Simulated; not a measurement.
# KI: thermal expansion from first principles

KI (space group Fm3̄m, No. 225), a = 7.181 Å. Computed with PBE phonons in the quasi-harmonic approximation.

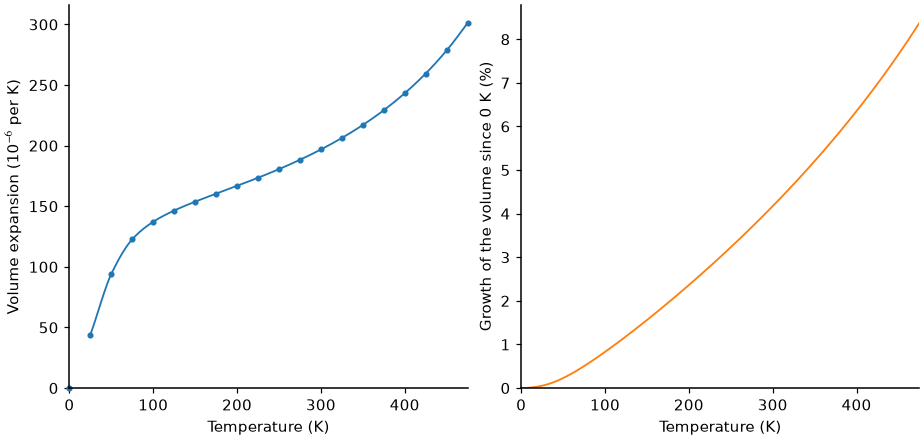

At 300 K the volume grows by 196.8 × 10⁻⁶ per kelvin, which is 65.6 × 10⁻⁶ for a length. From 0 to 475 K the volume grows by 8.38 % in all. These are quasi-harmonic values: phonons at several volumes, no other anharmonic effects.

Wall times in the study that this comes from, which may hold more runs than are used here (unnamed code, PBE, KI, 2 atoms, k-mesh 8×8×8), all on 8 threads of Arm Neoverse V1, shared host:

| run | cutoff | q-mesh | wall time |
| --- | --- | --- | --- |
| cell relaxation | 420 eV | – | 2.9 s |
| DFPT phonons and thermal expansion | 487.2 eV | 4×4×4 | 22 min |
